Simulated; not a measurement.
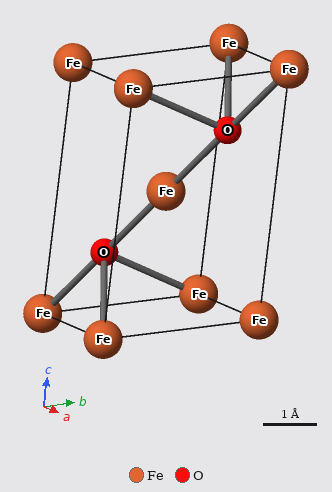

Figure 1. The structure as given in the input (ball-and-stick view of the reduced cell, seen slightly off an axis). An atom can appear more than once, as a periodic image.

## Single-point calculation of FeO (part 1 of 2)

- system: FeO (4 atoms in the cell)
- method: DFT LDA+U, scalar-relativistic, plane waves, PAW, Ueff = 3 eV on Fe d, spin-polarised

The structure derives from an entry of the Crystallography Open Database. It belongs to a series of runs on one base structure; here: coarse mesh, to find the state of the open shells. Figures and captions count atoms from 1; the log counts them from 0 in places.

### Output
```
basis.fft_grid_basis auto: the FFT boxes are laid along the combinations [[1, 0, -1], [0, 1, -1], [1, 1, -1]] of the cell's own vectors, 3.035, 3.035 and 5.328 Å long. The dense box has 24×24×36 points. Along the cell's own vectors, as sized, it would have 36×36×45, 2.81 times as many. basis.fft_grid_basis: typed keeps the cell's own vectors: state it where this run's energies or levels are differenced outside the engine with another run's, or held beside a run that keeps those vectors.
Fe: projections on atomic orbitals take those of the free atom [Ne] 3s2 3p6 3d6 4s2, of charge +0.00 (hamiltonian.pseudopotentials.projection_atoms); the dataset's partial waves leave at most 1.1e-6 of an orbital's norm unspanned inside its sphere
O: projections on atomic orbitals take those of the free atom [He] 2s2 2p4, of charge +0.00 (hamiltonian.pseudopotentials.projection_atoms); the dataset's partial waves leave at most 1.9e-8 of an orbital's norm unspanned inside its sphere
Engine: dft, x86_64-unknown-linux-gnu
Pseudopotentials: kind: paw
Pseudopotential: Fe, paw, valence charge 16, recommended cutoff 420 eV (normal), Fe.paw
Pseudopotential: O, paw, valence charge 6, recommended cutoff 420 eV (normal), O.paw
Functional definition: SPW92
  exchange = slater_x
  correlation = pw_c
Crystal: 4 atoms, lattice volume = 40.147 Å³
Basis set: ecut = 420 eV, 791 PW (Γ), FFT grids on a1−a3, a2−a3, a1+a2−a3
Bands: 32, of which v1, the nominal top of the filled ones, is band 22 counted from 1 (21 counted from 0)
Symmetry: 12 space group operations
Space group: R-3m (ITA 166), of the structure as read, at distance tolerance 3.4e-5 Å
Magnetic group: BNS 166.102 (UNI 1332), of the structure as read, at distance tolerance 3.4e-5 Å
k-points: 32 of 216
Non-local potential: Fe, projectors of the file, l = 0: 3, l = 1: 2, l = 2: 3, l = 3: 1
Non-local potential: O, projectors of the file, l = 0: 2, l = 1: 2, l = 2: 1
PAW form: soft (Blöchl's): semilocal exchange-correlation on the pseudo side does not see the compensation charge
PAW frozen core: Fe, regenerated for the run's functional, and the local potential with it (the file was generated under x = pbe(κ = 0.804, μ = 0.2195149727645171), c = pbe(β = 0.06672455060314922))
PAW frozen core: O, regenerated for the run's functional, and the local potential with it (the file was generated under x = pbe(κ = 0.804, μ = 0.2195149727645171), c = pbe(β = 0.06672455060314922))
PAW one-centre angular grid: Fe, 590 points (default); XC on 64 Gauss nodes
PAW one-centre angular grid: O, 110 points (default); XC on 64 Gauss nodes
Initial density: superposition of atomic densities (chi_scale 0.1, normalization cell, long waves kept (reshape's long-wave potential 0.00 eV rms))
Starting moments: Σ|m| = 8 μB on 2 of 4 sites
Starting magnetic order: antiferromagnet; a translation exchanges its spin sublattices: spin-degenerate at every k-point
Initial wavefunctions: pseudopotential atomic-orbital guess
Functional: x = slater, c = lda
SCF iter   1: F=—  HF=-9947.206191 eV  |F-HF|=—  |Δ(HF+E_count)|=         —  Δρ=1.16e-1 (↑1.16e-1 ↓1.16e-1)  dr2=1.65e1  dr2_m=6.44e-1  M=0.000 μB ∫|m|=6.409 μB  β_m=0.30  ethr=3.10e-3  ⟨swp⟩=5.2  Hψ=3667  notcnv=0  defer=11
preconditioner: auto → Kerker (q_TF=auto, 2.770 Å⁻¹)  [metal: Δε(μ)=0.030 eV  Ē_g=12.478 eV  σ=0.050 eV  W_gap=0.32  n_scr=16 (ndim 8)  ℏωp=31.0 eV  f_vac=0.000  D(μ)=1.74/eV (n_scr^D=16)]
spin=Collinear: Kerker preconditioning applied to the charge; magnetization (m = ρ↑ − ρ↓) channel mixes plain (no charge-response kernel on spin).
SCF iter   2: F=—  HF=-9944.913936 eV  |F-HF|=—  |Δ(HF+E_count)|=    2.29e0  Δρ=2.64e-2 (↑2.64e-2 ↓2.64e-2)  dr2=5.46e-1  dr2_m=7.66e-2  M=0.000 μB ∫|m|=7.200 μB  β_m=1.00  ethr=3.10e-3  ⟨swp⟩=3.1  Hψ=2253  notcnv=0  defer=145
SCF iter   3: F=—  HF=-9945.060889 eV  |F-HF|=—  |Δ(HF+E_count)|=   1.47e-1  Δρ=1.68e-2 (↑1.68e-2 ↓1.68e-2)  dr2=2.22e-1  dr2_m=8.79e-3  M=0.000 μB ∫|m|=7.271 μB  β_m=1.00  ethr=1.24e-3  ⟨swp⟩=2.0  Hψ=1449  notcnv=0  defer=143
SCF iter   4: F=—  HF=-9945.151586 eV  |F-HF|=—  |Δ(HF+E_count)|=   9.07e-2  Δρ=6.60e-3 (↑6.60e-3 ↓6.60e-3)  dr2=2.69e-2  dr2_m=2.89e-3  M=0.000 μB ∫|m|=7.333 μB  β_m=1.00  ethr=5.04e-4  ⟨swp⟩=3.0  Hψ=1572  notcnv=0  defer=143
SCF iter   5: F=—  HF=-9945.192016 eV  |F-HF|=—  |Δ(HF+E_count)|=   4.04e-2  Δρ=3.53e-3 (↑3.53e-3 ↓3.53e-3)  dr2=8.14e-3  dr2_m=7.60e-4  M=0.000 μB ∫|m|=7.331 μB  β_m=0.30  ethr=6.11e-5  ⟨swp⟩=2.0  Hψ=1369  notcnv=0  defer=144
Mixer restart at iter 5: flushing history
spin-set hold released at iteration 5 (site moments contracting): the magnetisation degrees of freedom join the quasi-Newton model from the next iteration; the mixer history was flushed
SCF iter   6: F=—  HF=-9945.222549 eV  |F-HF|=—  |Δ(HF+E_count)|=   3.05e-2  Δρ=5.01e-3 (↑5.01e-3 ↓5.01e-3)  dr2=8.06e-3  dr2_m=4.17e-3  M=0.000 μB ∫|m|=7.332 μB  β_m=0.65  ethr=1.85e-5  ⟨swp⟩=1.0  Hψ=916  notcnv=0  defer=144
SCF iter   7: F=—  HF=-9945.287481 eV  |F-HF|=—  |Δ(HF+E_count)|=   6.49e-2  Δρ=1.24e-2 (↑1.24e-2 ↓1.24e-2)  dr2=2.93e-2  dr2_m=2.85e-2  M=0.000 μB ∫|m|=7.332 μB  β_m=0.65  ethr=1.83e-5  ⟨swp⟩=2.1  Hψ=1151  notcnv=0  defer=144  recentre
SCF iter   8: F=—  HF=-9945.254183 eV  |F-HF|=—  |Δ(HF+E_count)|=   3.33e-2  Δρ=6.43e-3 (↑6.43e-3 ↓6.43e-3)  dr2=8.65e-3  dr2_m=7.44e-3  M=0.000 μB ∫|m|=7.345 μB  β_m=0.58  ethr=1.83e-5  ⟨swp⟩=2.0  Hψ=1852  notcnv=0  defer=144
SCF iter   9: F=—  HF=-9945.244537 eV  |F-HF|=—  |Δ(HF+E_count)|=   9.65e-3  Δρ=1.81e-3 (↑1.81e-3 ↓1.81e-3)  dr2=7.23e-4  dr2_m=5.68e-4  M=0.000 μB ∫|m|=7.338 μB  β_m=0.57  ethr=1.83e-5  ⟨swp⟩=2.0  Hψ=1223  notcnv=0  defer=144
SCF iter  10: F=—  HF=-9945.244077 eV  |F-HF|=—  |Δ(HF+E_count)|=   4.60e-4  Δρ=3.74e-4 (↑3.74e-4 ↓3.74e-4)  dr2=6.89e-5  dr2_m=1.71e-5  M=0.000 μB ∫|m|=7.337 μB  β_m=0.75  ethr=1.64e-6  ⟨swp⟩=1.1  Hψ=903  notcnv=0  defer=144
SCF iter  11: F=—  HF=-9945.244097 eV  |F-HF|=—  |Δ(HF+E_count)|=   2.02e-5  Δρ=3.17e-4 (↑3.17e-4 ↓3.17e-4)  dr2=4.22e-5  dr2_m=1.56e-5  M=0.000 μB ∫|m|=7.338 μB  β_m=0.69  ethr=1.57e-7  ⟨swp⟩=2.1  Hψ=1237  notcnv=0  defer=144
SCF iter  12: F=—  HF=-9945.244086 eV  |F-HF|=—  |Δ(HF+E_count)|=   1.16e-5  Δρ=2.04e-4 (↑2.04e-4 ↓2.04e-4)  dr2=1.05e-5  dr2_m=7.45e-6  M=0.000 μB ∫|m|=7.337 μB  β_m=0.76  ethr=9.59e-8  ⟨swp⟩=2.1  Hψ=1240  notcnv=0  defer=144
SCF iter  13: F=—  HF=-9945.244079 eV  |F-HF|=—  |Δ(HF+E_count)|=   6.63e-6  Δρ=8.30e-5 (↑8.30e-5 ↓8.30e-5)  dr2=2.39e-6  dr2_m=1.16e-6  M=0.000 μB ∫|m|=7.337 μB  β_m=0.88  ethr=2.38e-8  ⟨swp⟩=1.0  Hψ=878  notcnv=0  defer=144
SCF iter  14: F=—  HF=-9945.244078 eV  |F-HF|=—  |Δ(HF+E_count)|=   1.20e-6  Δρ=1.78e-5 (↑1.78e-5 ↓1.78e-5)  dr2=1.48e-7  dr2_m=5.00e-8  M=0.000 μB ∫|m|=7.337 μB  β_m=0.88  ethr=5.44e-9  ⟨swp⟩=1.0  Hψ=890  notcnv=0  defer=144
SCF iter  15: F=-9945.244078 eV  HF=-9945.244078 eV  |F-HF|=3.23e-9  |Δ(HF+E_count)|=   6.01e-8  Δρ=3.64e-6 (↑3.64e-6 ↓3.64e-6)  dr2=3.92e-9  dr2_m=1.97e-9  M=0.000 μB ∫|m|=7.337 μB  ethr=2.27e-10  ⟨swp⟩=8.1  Hψ=4105  notcnv=0
SCF 1 converged in 15 iterations: F = -9945.244078 eV  dr2 = 3.92e-9
  greatest PAW one-centre occupation: 1.006 electrons in one spin orbital (limit 2), on the Fe atom at site 2 (counted from 0), in its partial waves of l = 1
Following the negative reading down, search 1: the free energy F (with its fill's electron-count term) along its direction. At the converged state itself: F - F(close) = -2.388e-9 eV
  point 1 (+, 4.0e-4 eV away): F - F(close) = -1.953e-3 eV
  point 2 (+, 1.6e-3 eV away): F - F(close) = -7.753e-3 eV
  point 3 (+, 6.4e-3 eV away): F - F(close) = -2.817e-2 eV
  point 4 (+, 2.6e-2 eV away): F - F(close) = -8.247e-2 eV
  point 5 (+, 1.0e-1 eV away): F - F(close) = -2.690e-1 eV
  point 6 (+, 4.1e-1 eV away): F - F(close) = -5.732e-1 eV
  point 7 (+, 1.6e0 eV away): F - F(close) = -7.616e-1 eV
  point 8 (+, 6.6e0 eV away): F - F(close) = -7.519e-1 eV
  point 9 (-, 1.0e-1 eV away): F - F(close) = -1.171e-1 eV
  point 10 (-, 4.1e-1 eV away): F - F(close) = -1.702e-1 eV
  point 11 (-, 1.6e0 eV away): F - F(close) = -1.714e-1 eV
  point 12 (-, 6.6e0 eV away): F - F(close) = -4.712e-2 eV
Initial density: handed on by an earlier stage of this run
Starting moments: Σ|m| = 8 μB on 2 of 4 sites; this step starts from the density that it was given
Initial wavefunctions: those handed on with the density
iter 1 solved again at ethr=2.10e-4 eV; its pass at ethr=3.10e-3 eV (dr2=9.25e-2 eV) is discarded
SCF iter   1: F=—  HF=-9946.067196 eV  |F-HF|=—  |Δ(HF+E_count)|=         —  Δρ=9.40e-3 (↑9.40e-3 ↓9.40e-3)  dr2=9.26e-2  dr2_m=2.24e-3  M=0.000 μB ∫|m|=7.341 μB  β_m=0.30  ethr=2.10e-4  ⟨swp⟩=2.0  Hψ=4518  notcnv=0
preconditioner: auto → none  [insulator: Δε(μ)=1.053 eV  Ē_g=12.759 eV  σ=0.050 eV  W_gap=1.00  n_scr=16 (ndim 8)  ℏωp=31.0 eV  f_vac=0.000  D(μ)=0.00/eV (n_scr^D=0)  ε∞_Penn≈6.9]
SCF iter   2: F=—  HF=-9946.045097 eV  |F-HF|=—  |Δ(HF+E_count)|=   2.21e-2  Δρ=3.06e-3 (↑3.06e-3 ↓3.06e-3)  dr2=7.10e-3  dr2_m=1.10e-3  M=0.000 μB ∫|m|=7.307 μB  β_m=0.29  ethr=2.10e-4  ⟨swp⟩=2.8  Hψ=1809  notcnv=0
SCF iter   3: F=—  HF=-9946.044372 eV  |F-HF|=—  |Δ(HF+E_count)|=   7.25e-4  Δρ=1.53e-3 (↑1.53e-3 ↓1.53e-3)  dr2=6.55e-4  dr2_m=5.66e-4  M=0.000 μB ∫|m|=7.317 μB  β_m=0.39  ethr=1.61e-5  ⟨swp⟩=2.1  Hψ=1538  notcnv=0  defer=19
SCF iter   4: F=—  HF=-9946.045247 eV  |F-HF|=—  |Δ(HF+E_count)|=   8.75e-4  Δρ=9.15e-4 (↑9.15e-4 ↓9.15e-4)  dr2=1.86e-4  dr2_m=2.05e-4  M=0.000 μB ∫|m|=7.316 μB  β_m=0.50  ethr=1.49e-6  ⟨swp⟩=1.9  Hψ=914  notcnv=0  defer=19
SCF iter   5: F=—  HF=-9946.045649 eV  |F-HF|=—  |Δ(HF+E_count)|=   4.01e-4  Δρ=1.77e-4 (↑1.77e-4 ↓1.77e-4)  dr2=6.65e-6  dr2_m=8.36e-6  M=0.000 μB ∫|m|=7.316 μB  β_m=0.66  ethr=4.23e-7  ⟨swp⟩=2.1  Hψ=1300  notcnv=0  defer=19
SCF iter   6: F=—  HF=-9946.045660 eV  |F-HF|=—  |Δ(HF+E_count)|=   1.09e-5  Δρ=1.96e-5 (↑1.96e-5 ↓1.96e-5)  dr2=7.46e-8  dr2_m=1.12e-7  M=0.000 μB ∫|m|=7.316 μB  β_m=0.83  ethr=2.27e-10  ⟨swp⟩=6.1  Hψ=4881  notcnv=0
SCF iter   7: F=-9946.045660 eV  HF=-9946.045660 eV  |F-HF|=2.45e-9  |Δ(HF+E_count)|=   7.79e-8  Δρ=3.39e-6 (↑3.39e-6 ↓3.39e-6)  dr2=2.98e-9  dr2_m=3.23e-9  M=0.000 μB ∫|m|=7.316 μB  ethr=1.70e-10  ⟨swp⟩=3.5  Hψ=2647  notcnv=0
SCF 2 converged in 7 iterations: F = -9946.045660 eV  dr2 = 2.98e-9
  greatest PAW one-centre occupation: 1.007 electrons in one spin orbital (limit 2), on the Fe atom at site 2 (counted from 0), in its partial waves of l = 1
The result is that of the SCF that stage 1 started: 0.80 eV lower in free energy than the state whose close was followed first; 15 iterations were spent on what was left
Symmetry: 4 space group operations
```

Cost: the LDA+U single point behind this (4 atoms in its input) took 7.5 s on 4 threads of Intel Xeon 6975P-C (Granite Rapids), with a peak memory of 0.85 GiB. Launch command: `dft run input.yaml --threads 4 --pin off --max-ram 9216MiB --backend cpu --events-out ev --progress --plain --runs-dir out`. The host was shared, so the time is rough. The program was a development build.
